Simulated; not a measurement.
Geometry relaxation of HfN (part 1 of 2)

- system: HfN (Fm-3m, 2 atoms in the cell)
- method: DFT, PBE, paw_fr, spin-orbit coupling

The structure derives from an entry of the Crystallography Open Database. Figures and captions count atoms from 1; the log counts them from 0 in places.

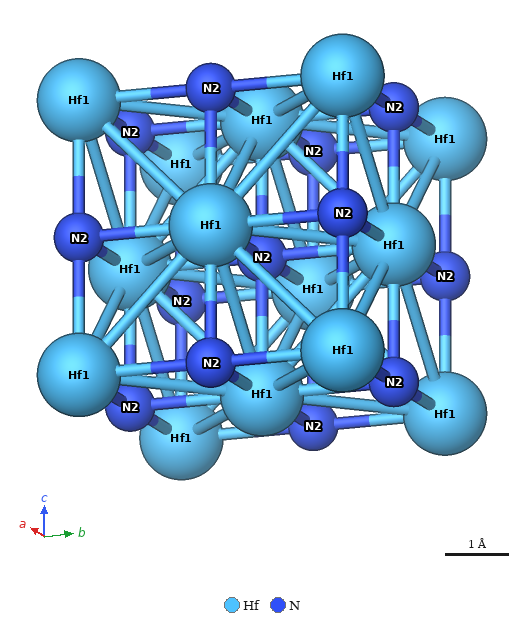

The input geometry (ball-and-stick view of the cell 4 times as large as that of the calculation, set on its symmetry axes, seen at an oblique angle; atoms are numbered from 1 in the order of the input). Near neighbours in the crystal (not all of them lie inside the picture): Hf has 12 Hf at 3.19 Å and 6 N at 2.26 Å; N has 6 Hf at 2.26 Å.

**Summary**

| quantity | value |
| --- | --- |
| outcome | converged |
| space group (tolerance 0.01 Å) | Fm-3m (225) |
| electrons treated | 31 |
| free energy | −16127.3041 eV |
| Fermi energy | 23.385 eV |
| net moment of the cell | 0.00 μB |
| integrated absolute moment | 0.00 μB |
| pressure | 0.00 GPa |
| final volume | 23.49 Å³ |
| largest force (length of the vector) at the end | under 0.001 eV/Å |
| final cell | a = 3.215 Å, b = 3.215 Å, c = 3.215 Å, α = 60.00°, β = 60.00°, γ = 60.00° |
| hardware | 1 thread of Arm Neoverse V1, 112 GiB of memory available, shared host |
| wall time | 83 s |
| peak memory | 0.46 GiB |

**Remarks**

Settings chosen away from the usual ones: hamiltonian.pseudopotentials = {"kind": "paw_fr"}, magnetization = {"noncollinear": true, "spin_orbit": true}, scf.lower_state_search = "standard".

**Input file**
```yaml
crystal:
  lattice:
    - [0.0, 2.256, 2.256]
    - [2.256, 0.0, 2.256]
    - [2.256, 2.256, 0.0]
  atoms:
    - { symbol: Hf, position: [0.0, 0.0, 0.0] }
    - { symbol: "N", position: [0.5, 0.5, 0.5] }
kpoints:
  mp_grid: { grid: [11, 11, 11] }
scf:
  occupations: { method: fermi_dirac, width: 0.02 }
  lower_state_search: standard
hamiltonian:
  xc: pbe
  pseudopotentials: { kind: paw_fr }
output:
  forces: true
  stress: true
  write_density: true
  write_potential: true
  elf: true
  volumetric_format: npy
relax:
  f_tol: 0.005
  max_steps: 50
  cell: {}
magnetization:
  noncollinear: true
  spin_orbit: true
```

Run as:
```bash
dft run input.yaml --threads 1 --pin off --max-ram 2048MiB --backend cpu --events-out ev --progress --plain --runs-dir out
```

**The program's output**
```
Engine: dft, aarch64-unknown-linux-gnu
Pseudopotentials: kind: paw_fr
Pseudopotential: Hf, paw_fr, valence charge 26, recommended cutoff 420 eV (normal), Hf.paw#standard-fr
Pseudopotential: N, paw_fr, valence charge 5, recommended cutoff 420 eV (normal), N.paw#standard-fr
Functional definition: PBE
  parameter kappa = 0.804
  parameter beta = 0.06672455060314922
  exchange = pbe_x(kappa = kappa, mu = beta*pi^2/3)
  correlation = pbe_c(beta = beta)
non-collinear run that drives no moment, with spin-orbit: no starting moment large enough to seed its density (crystal.atoms[].spin), no starting occupations that ask for one, no magnetisation constraint and no magnetic field, so the semilocal B_xc is pinned to zero
Crystal: 2 atoms, lattice volume = 22.964 Å³
Basis set: ecut = 420 eV, 459 PW (Γ), exchange–correlation on 48×48×48 points (8 copies of the dense FFT grid, shifted against one another)
Bands: 40, of which v1, the nominal top of the filled ones, is band 31 counted from 1 (30 counted from 0)
Symmetry: 48 space group operations + 48 with time reversal
Magnetic group: BNS 225.117 (UNI 1619), of the structure as read, at distance tolerance 2.8e-5 Å
k-points: 56 of 1331
Projection manifold: j_resolved (fully-relativistic pseudo-atomic orbitals)
Non-local potential: Hf, projectors of the file, l = 0: 3, l = 1: 4, l = 2: 4, l = 3: 6
Non-local potential: N, projectors of the file, l = 0: 2, l = 1: 4, l = 2: 2
PAW form: soft (Blöchl's): semilocal exchange-correlation on the pseudo side does not see the compensation charge
PAW one-centre angular grid: Hf, 590 points (default); XC on 64 Gauss nodes
PAW one-centre angular grid: N, 110 points (default); XC on 64 Gauss nodes
Initial density: superposition of atomic densities (chi_scale 0.1, normalization cell, long waves kept (reshape's long-wave potential 0.00 eV rms))
Initial wavefunctions: pseudopotential atomic-orbital guess
Functional: x = pbe(κ = 0.804, μ = 0.2195149727645171), c = pbe(β = 0.06672455060314922)
SCF iter   1: F=—  HF=-16127.326713 eV  |F-HF|=—  |Δ(HF+E_count)|=         —  Δρ=4.92e-2  dr2=3.31e-1  dr2_m=0.00e0 (ungated)  ethr=3.10e-3  |M|=0.00e0 ∫|m|=0.00e0 μB  |m|>n=0.0e0 m-floor=0.0e0 τ_xc=0.0e0  β_m=0.30  ⟨swp⟩=5.9  Hψ=4589  notcnv=0
preconditioner: auto → Kerker (q_TF=auto, 2.868 Å⁻¹)  [metal: Δε(μ)=0.036 eV  Ē_g=19.105 eV  σ=0.020 eV  W_gap=0.42  n_scr=14 (ndim 8)  ℏωp=41.7 eV  f_vac=0.000  D(μ)=0.64/eV (n_scr^D=0)]
spin=Noncollinear: Kerker preconditioning applied to the charge; magnetization (m_x, m_y, m_z) channels mix plain (no charge-response kernel on spin).
SCF iter   2: F=—  HF=-16127.303910 eV  |F-HF|=—  |Δ(HF+E_count)|=   2.28e-2  Δρ=3.66e-2  dr2=1.58e-1  dr2_m=0.00e0 (ungated)  ethr=1.07e-3  |M|=0.00e0 ∫|m|=0.00e0 μB  |m|>n=0.0e0 m-floor=0.0e0 τ_xc=0.0e0  β_m=0.62  ⟨swp⟩=1.2  Hψ=1360  notcnv=0  defer=52
SCF iter   3: F=—  HF=-16127.294294 eV  |F-HF|=—  |Δ(HF+E_count)|=   9.62e-3  Δρ=8.53e-3  dr2=1.01e-2  dr2_m=0.00e0 (ungated)  ethr=5.08e-4  |M|=0.00e0 ∫|m|=0.00e0 μB  |m|>n=0.0e0 m-floor=0.0e0 τ_xc=0.0e0  β_m=0.74  ⟨swp⟩=2.0  Hψ=1590  notcnv=0  defer=124
SCF iter   4: F=—  HF=-16127.294154 eV  |F-HF|=—  |Δ(HF+E_count)|=   1.40e-4  Δρ=2.01e-3  dr2=5.04e-4  dr2_m=0.00e0 (ungated)  ethr=3.25e-5  |M|=0.00e0 ∫|m|=0.00e0 μB  |m|>n=0.0e0 m-floor=0.0e0 τ_xc=0.0e0  β_m=0.82  ⟨swp⟩=2.6  Hψ=1812  notcnv=0  defer=170
SCF iter   5: F=—  HF=-16127.294273 eV  |F-HF|=—  |Δ(HF+E_count)|=   1.18e-4  Δρ=7.50e-4  dr2=7.77e-5  dr2_m=0.00e0 (ungated)  ethr=1.63e-6  |M|=0.00e0 ∫|m|=0.00e0 μB  |m|>n=0.0e0 m-floor=0.0e0 τ_xc=0.0e0  β_m=0.67  ⟨swp⟩=2.0  Hψ=1904  notcnv=0  defer=170
SCF iter   6: F=—  HF=-16127.294129 eV  |F-HF|=—  |Δ(HF+E_count)|=   1.44e-4  Δρ=2.64e-4  dr2=1.20e-5  dr2_m=0.00e0 (ungated)  ethr=2.51e-7  |M|=0.00e0 ∫|m|=0.00e0 μB  |m|>n=0.0e0 m-floor=0.0e0 τ_xc=0.0e0  β_m=0.84  ⟨swp⟩=2.5  Hψ=2158  notcnv=0  defer=166
SCF iter   7: F=—  HF=-16127.294133 eV  |F-HF|=—  |Δ(HF+E_count)|=   3.88e-6  Δρ=7.52e-5  dr2=8.47e-7  dr2_m=0.00e0 (ungated)  ethr=3.88e-8  |M|=0.00e0 ∫|m|=0.00e0 μB  |m|>n=0.0e0 m-floor=0.0e0 τ_xc=0.0e0  β_m=0.92  ⟨swp⟩=2.0  Hψ=1918  notcnv=0  defer=166
SCF iter   8: F=-16127.294133 eV  HF=-16127.294133 eV  |F-HF|=1.47e-8  |Δ(HF+E_count)|=   1.72e-8  Δρ=8.98e-6  dr2=8.29e-9  dr2_m=0.00e0 (ungated)  ethr=3.23e-10  |M|=0.00e0 ∫|m|=0.00e0 μB  |m|>n=0.0e0 m-floor=0.0e0 τ_xc=0.0e0  ⟨swp⟩=8.8  Hψ=7517  notcnv=0
SCF 1 converged in 8 iterations: F = -16127.294133 eV  dr2 = 8.29e-9
  greatest PAW one-centre occupation: 0.998 electrons in one spin orbital (limit 2), on the Hf atom at site 0 (counted from 0), in its partial waves of l = 0
relax step   1: F+E_penalty+E_count = -16127.29413278 eV  Δ(F+E_penalty+E_count) = +0.000e0 eV  max|allowed force component| = 2.879e-29 eV/Å  Δτ_max = 0.0000 Å  P = +6.235 GPa  Ω = 22.964 Å³  (8 SCF iters, dr2 threshold 1.00e-7 eV, accepted)
Crystal: 2 atoms, lattice volume = 23.742 Å³
Projection manifold: j_resolved (fully-relativistic pseudo-atomic orbitals)
Initial density: handed on by an earlier stage of this run
Initial wavefunctions: those handed on with the density
iter 1 solved again at ethr=1.63e-5 eV; its pass at ethr=3.10e-3 eV (dr2=5.06e-3 eV) is discarded
SCF iter   1: F=—  HF=-16127.300352 eV  |F-HF|=—  |Δ(HF+E_count)|=         —  Δρ=4.58e-3  dr2=4.99e-3  dr2_m=0.00e0 (ungated)  ethr=1.63e-5  |M|=0.00e0 ∫|m|=0.00e0 μB  |m|>n=0.0e0 m-floor=0.0e0 τ_xc=0.0e0  β_m=0.30  ⟨swp⟩=1.7  Hψ=4763  notcnv=0
preconditioner: auto → Kerker (q_TF=auto, 2.852 Å⁻¹)  [metal: Δε(μ)=0.039 eV  Ē_g=18.949 eV  σ=0.020 eV  W_gap=0.43  n_scr=14 (ndim 8)  ℏωp=41.0 eV  f_vac=0.000  D(μ)=0.72/eV (n_scr^D=0)]
spin=Noncollinear: Kerker preconditioning applied to the charge; magnetization (m_x, m_y, m_z) channels mix plain (no charge-response kernel on spin).
SCF iter   2: F=—  HF=-16127.299464 eV  |F-HF|=—  |Δ(HF+E_count)|=   8.88e-4  Δρ=2.30e-3  dr2=1.29e-3  dr2_m=0.00e0 (ungated)  ethr=1.61e-5  |M|=0.00e0 ∫|m|=0.00e0 μB  |m|>n=0.0e0 m-floor=0.0e0 τ_xc=0.0e0  β_m=0.44  ⟨swp⟩=2.0  Hψ=1475  notcnv=0
SCF iter   3: F=—  HF=-16127.299209 eV  |F-HF|=—  |Δ(HF+E_count)|=   2.55e-4  Δρ=6.30e-4  dr2=7.77e-5  dr2_m=0.00e0 (ungated)  ethr=4.16e-6  |M|=0.00e0 ∫|m|=0.00e0 μB  |m|>n=0.0e0 m-floor=0.0e0 τ_xc=0.0e0  β_m=0.56  ⟨swp⟩=2.0  Hψ=1659  notcnv=0
SCF iter   4: F=—  HF=-16127.299210 eV  |F-HF|=—  |Δ(HF+E_count)|=   1.39e-6  Δρ=4.14e-4  dr2=4.15e-5  dr2_m=0.00e0 (ungated)  ethr=2.51e-7  |M|=0.00e0 ∫|m|=0.00e0 μB  |m|>n=0.0e0 m-floor=0.0e0 τ_xc=0.0e0  β_m=0.68  ⟨swp⟩=2.0  Hψ=1792  notcnv=0
SCF iter   5: F=—  HF=-16127.299201 eV  |F-HF|=—  |Δ(HF+E_count)|=   9.12e-6  Δρ=1.02e-4  dr2=1.96e-6  dr2_m=0.00e0 (ungated)  ethr=1.34e-7  |M|=0.00e0 ∫|m|=0.00e0 μB  |m|>n=0.0e0 m-floor=0.0e0 τ_xc=0.0e0  β_m=0.82  ⟨swp⟩=2.3  Hψ=1968  notcnv=0
SCF iter   6: F=—  HF=-16127.299202 eV  |F-HF|=—  |Δ(HF+E_count)|=   1.56e-6  Δρ=3.84e-5  dr2=3.14e-7  dr2_m=0.00e0 (ungated)  ethr=6.31e-9  |M|=0.00e0 ∫|m|=0.00e0 μB  |m|>n=0.0e0 m-floor=0.0e0 τ_xc=0.0e0  β_m=0.91  ⟨swp⟩=2.0  Hψ=1994  notcnv=0
SCF iter   7: F=-16127.299202 eV  HF=-16127.299202 eV  |F-HF|=4.14e-8  |Δ(HF+E_count)|=   1.40e-8  Δρ=8.27e-6  dr2=9.68e-9  dr2_m=0.00e0 (ungated)  ethr=6.45e-10  |M|=0.00e0 ∫|m|=0.00e0 μB  |m|>n=0.0e0 m-floor=0.0e0 τ_xc=0.0e0  ⟨swp⟩=8.1  Hψ=7005  notcnv=0
SCF 2 converged in 7 iterations: F = -16127.299202 eV  dr2 = 9.68e-9
[... from here on the iterations of each SCF are left out, up to the last one ...]
relax step   2: F+E_penalty+E_count = -16127.29920233 eV  Δ(F+E_penalty+E_count) = -5.070e-3 eV  max|allowed force component| = 1.354e-29 eV/Å  Δτ_max = 0.0000 Å  P = -2.905 GPa  Ω = 23.742 Å³  energy of the carried Pulay correction = -2.383e-3 eV  (7 SCF iters, dr2 threshold 2.00e-7 eV, accepted)
Crystal: 2 atoms, lattice volume = 23.489 Å³
Projection manifold: j_resolved (fully-relativistic pseudo-atomic orbitals)
preconditioner: auto → Kerker (q_TF=auto, 2.857 Å⁻¹)  [metal: Δε(μ)=0.037 eV  Ē_g=18.976 eV  σ=0.020 eV  W_gap=0.42  n_scr=14 (ndim 8)  ℏωp=41.3 eV  f_vac=0.000  D(μ)=0.69/eV (n_scr^D=0)]
spin=Noncollinear: Kerker preconditioning applied to the charge; magnetization (m_x, m_y, m_z) channels mix plain (no charge-response kernel on spin).
SCF 3 converged in 5 iterations: F = -16127.302362 eV  dr2 = 1.19e-7
relax step   3: F+E_penalty+E_count = -16127.30236190 eV  Δ(F+E_penalty+E_count) = -3.160e-3 eV  max|allowed force component| = 9.006e-30 eV/Å  Δτ_max = 0.0000 Å  P = -0.105 GPa  Ω = 23.489 Å³  energy of the carried Pulay correction = -1.617e-3 eV  (5 SCF iters, dr2 threshold 2.00e-7 eV, accepted)
Crystal: 2 atoms, lattice volume = 23.480 Å³
Projection manifold: j_resolved (fully-relativistic pseudo-atomic orbitals)
preconditioner: auto → Kerker (q_TF=auto, 2.858 Å⁻¹)  [metal: Δε(μ)=0.037 eV  Ē_g=18.984 eV  σ=0.020 eV  W_gap=0.42  n_scr=14 (ndim 8)  ℏωp=41.3 eV  f_vac=0.000  D(μ)=0.69/eV (n_scr^D=0)]
spin=Noncollinear: Kerker preconditioning applied to the charge; magnetization (m_x, m_y, m_z) channels mix plain (no charge-response kernel on spin).
SCF 4 converged in 4 iterations: F = -16127.302393 eV  dr2 = 4.54e-9
relax step   4: F+E_penalty+E_count = -16127.30239277 eV  Δ(F+E_penalty+E_count) = -3.086e-5 eV  max|allowed force component| = 1.288e-29 eV/Å  Δτ_max = 0.0000 Å  P = +0.002 GPa  Ω = 23.480 Å³  energy of the carried Pulay correction = -1.589e-3 eV  (4 SCF iters, dr2 threshold 2.74e-8 eV, accepted)
Projection manifold: j_resolved (fully-relativistic pseudo-atomic orbitals)
Initial wavefunctions: pseudopotential atomic-orbital guess (no wavefunctions were taken with the density)
preconditioner: auto → Kerker (q_TF=auto, 2.858 Å⁻¹)  [metal: Δε(μ)=0.038 eV  Ē_g=18.983 eV  σ=0.020 eV  W_gap=0.43  n_scr=14 (ndim 8)  ℏωp=41.3 eV  f_vac=0.000  D(μ)=0.69/eV (n_scr^D=0)]
spin=Noncollinear: Kerker preconditioning applied to the charge; magnetization (m_x, m_y, m_z) channels mix plain (no charge-response kernel on spin).
SCF 5 converged in 7 iterations: F = -16127.304098 eV  dr2 = 8.85e-13
relax step   5: F+E_penalty+E_count = -16127.30409832 eV  Δ(F+E_penalty+E_count) = -1.706e-3 eV  max|allowed force component| = 8.809e-30 eV/Å  Δτ_max = 0.0000 Å  P = +0.091 GPa  Ω = 23.480 Å³  stress off target by 9.11e-2 GPa  SCF on the basis re-selected at this cell (its energy is not comparable with the rows above)  (7 SCF iters)
basis re-selected at this cell: Δ(F+E_penalty+E_count) = -1.706e-3 eV, ΔP = +0.089 GPa vs the last step (what re-selecting the basis moved, of the pressure what is left beyond the Pulay correction that the steps carried, after the strain that the cell walked since its last selection, with what the two solves' SCF thresholds leave and, on support functions, any second-order correction that the steps lacked; it is no measure of the basis error at this ecutwfc). This SCF's stress stands 9.11e-2 GPa from its target on what of the cell is left free (relax.cell.stress_tol is 5.00e-2 GPa) and its largest allowed force component is 8.81e-30 eV/Å (relax.f_tol is 5.00e-3 eV/Å): not within both, so this SCF does not close the relaxation
Crystal: 2 atoms, lattice volume = 23.488 Å³
Projection manifold: j_resolved (fully-relativistic pseudo-atomic orbitals)
preconditioner: auto → Kerker (q_TF=auto, 2.857 Å⁻¹)  [metal: Δε(μ)=0.038 eV  Ē_g=18.982 eV  σ=0.020 eV  W_gap=0.43  n_scr=14 (ndim 8)  ℏωp=41.3 eV  f_vac=0.000  D(μ)=0.69/eV (n_scr^D=0)]
spin=Noncollinear: Kerker preconditioning applied to the charge; magnetization (m_x, m_y, m_z) channels mix plain (no charge-response kernel on spin).
SCF 6 converged in 3 iterations: F = -16127.304077 eV  dr2 = 7.64e-9
relax step   6: F+E_penalty+E_count = -16127.30407740 eV  Δ(F+E_penalty+E_count) = +2.093e-5 eV  max|allowed force component| = 1.985e-29 eV/Å  Δτ_max = 0.0000 Å  P = +0.002 GPa  Ω = 23.488 Å³  energy of the carried Pulay correction = -2.322e-5 eV  (3 SCF iters, dr2 threshold 2.07e-8 eV, accepted)
Projection manifold: j_resolved (fully-relativistic pseudo-atomic orbitals)
spin=Noncollinear: Kerker preconditioning applied to the charge; magnetization (m_x, m_y, m_z) channels mix plain (no charge-response kernel on spin).
SCF 7 converged in 6 iterations: F = -16127.304077 eV  dr2 = 2.55e-12
relax step   7: F+E_penalty+E_count = -16127.30407740 eV  Δ(F+E_penalty+E_count) = -5.111e-10 eV  max|allowed force component| = 1.473e-29 eV/Å  Δτ_max = 0.0000 Å  P = +0.003 GPa  Ω = 23.488 Å³  stress off target by 3.45e-3 GPa  SCF on the basis re-selected at this cell (its energy is not comparable with the rows above)  (6 SCF iters)
basis re-selected at this cell: Δ(F+E_penalty+E_count) = -5.111e-10 eV, ΔP = +0.001 GPa vs the last step (what re-selecting the basis moved, of the pressure what is left beyond the Pulay correction that the steps carried, after the strain that the cell walked since its last selection, with what the two solves' SCF thresholds leave and, on support functions, any second-order correction that the steps lacked; it is no measure of the basis error at this ecutwfc). This SCF's stress stands 3.45e-3 GPa from its target on what of the cell is left free (relax.cell.stress_tol is 5.00e-2 GPa) and its largest allowed force component is 1.47e-29 eV/Å (relax.f_tol is 5.00e-3 eV/Å): within both
SCF converged after 6 iterations
Magnetization: |M| = 0.0000 μB,  M = (+0.0000, +0.0000, +0.0000) μB
Absolute magnetization: 0.0000 μB (∫|m|)
  site 0: m = (+0.0000, +0.0000, +0.0000) μB, |m| = 0.0000 μB  (R = 0.94 Å)
  site 1: m = (+0.0000, +0.0000, +0.0000) μB, |m| = 0.0000 μB  (R = 0.94 Å)
Free energy (F): -16127.304077 eV
Harris-Foulkes:  -16127.304077 eV  (|F-HF|=1.82e-12)
Internal energy: -16127.303175 eV  (E = F + TS)
E sigma→0 (E₀):  -16127.303626 eV
Entropy (-TS):   -0.000903 eV (-0.451 meV/atom)
Fermi energy:    23.385182 eV
--- Per-component energies (eV) ---
  E_band       = 167.476794
  E_kinetic    = 556.091129
  E_local      = -4771.401694  (includes V_loc(G=0)·N_el)
  E_nonlocal   = -1200.052117
  E_hartree    = 2260.889879
  E_xc         = -361.052848
  E_vxc        = -344.423415  (∫ρ·V_xc dr)
  E_paw        = -7072.872624  (= ΣΔE_a)
  E_vpaw       = 1405.483042  (= ΣTr[D̂ρ^β])
  E_aug_tail   = 0.000097  (compensation charges beyond the density's cutoff)
  E_ewald      = -5538.904996
  E_smearing   = -0.000903  (= −TS)
  E_closure    = -0.000000  (closes the sum)
  Σ components = -16127.304077   (vs F -16127.304077, Δ=0.00e0)
--- Forces (eV/Å), atoms counted from 1 ---
  atom   1  Hf    -0.00000000     0.00000000    -0.00000000
  atom   2  N      0.00000000    -0.00000000     0.00000000
  max |Σ_I F_I| component: 2.63e-29 eV/Å
--- Stress (GPa, compression-positive) ---
        0.003449      -0.000000      -0.000000
       -0.000000       0.003449      -0.000000
       -0.000000      -0.000000       0.003449
  P = ⅓ Tr σ = 0.0034 GPa (0.034 kbar)
--- Band table (eV; the first three rows and the last of 56) ---
  k-point 0: bands = ["-39.2350", "-39.2350", "-13.4014", "-13.4014", "-5.5585", "-5.5585", "-5.5585", "-5.5585", "6.0316", "6.0316", "9.9143", "9.9143", "9.9143", "9.9143", "9.9470", "9.9470", "11.5870", "11.5870", "11.6738", "11.6738", "11.6836", "11.6836", "11.6836", "11.6836", "20.4096", "20.4096", "20.5729", "20.5729", "20.5729", "20.5729", "22.9864", "22.9864", "22.9864", "22.9864", "23.2871", "23.2871", "25.0384", "25.0384", "25.4024", "25.4024"]
  k-point 1: bands = ["-39.2306", "-39.2306", "-13.4180", "-13.4180", "-5.6293", "-5.6293", "-5.5662", "-5.5662", "6.2118", "6.2118", "9.9160", "9.9160", "9.9167", "9.9167", "9.9468", "9.9468", "11.5927", "11.5927", "11.6741", "11.6741", "11.6824", "11.6824", "11.6830", "11.6830", "19.7219", "19.7219", "20.0348", "20.0348", "20.0863", "20.0863", "23.2038", "23.2038", "23.2851", "23.2851", "23.5271", "23.5271", "25.6314", "25.6314", "25.9967", "25.9967"]
  k-point 2: bands = ["-39.2186", "-39.2186", "-13.4629", "-13.4629", "-5.8112", "-5.8112", "-5.5868", "-5.5868", "6.7011", "6.7011", "9.9212", "9.9212", "9.9265", "9.9265", "9.9466", "9.9466", "11.6102", "11.6102", "11.6734", "11.6734", "11.6801", "11.6801", "11.6855", "11.6855", "18.2480", "18.2480", "19.1590", "19.1590", "19.1635", "19.1635", "23.5750", "23.5750", "23.9890", "23.9890", "24.1414", "24.1414", "26.9067", "26.9067", "27.3907", "27.3907"]
```
